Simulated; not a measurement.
# Optical response of MgO

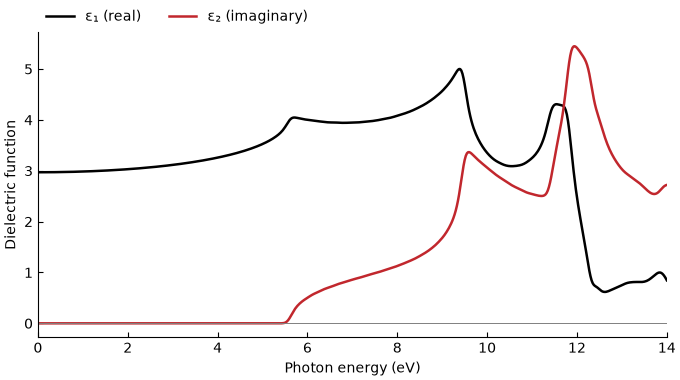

Periclase (MgO), space group Fm3̄m (No. 225); a = 4.217 Å. The run used r²SCAN, for independent particles, on a mesh of 14 × 14 × 14 k-points with the bands interpolated in between, with Gaussian lines of 0.17 eV full width.

The curve of ε₁ starts from ε∞ = 2.97, which gives a refractive index of 1.72 for light well below the gap. ε₂ is largest at 11.9 eV, where it reaches 5.45, with a further clear peak at 9.6 eV. Nowhere in the plot does ε₁ fall below zero. The smallest vertical gap is 5.59 eV.

No excitons are included, and in a crystal with so wide a gap they dominate the measured onset. Local fields are left out too. The gap of r²SCAN is as a rule too small: direct transitions that show just above it here may need more energy in the real crystal.

Unless a measurement is named, the values are calculated.

Measured cost: 4.9 s on 4 threads of Arm Neoverse V2, shared host (SCF, optical response and bands, r2SCAN, MgO, 2 atoms, k-mesh 9×9×9, cutoff 500 eV, dense mesh 14×14×14).
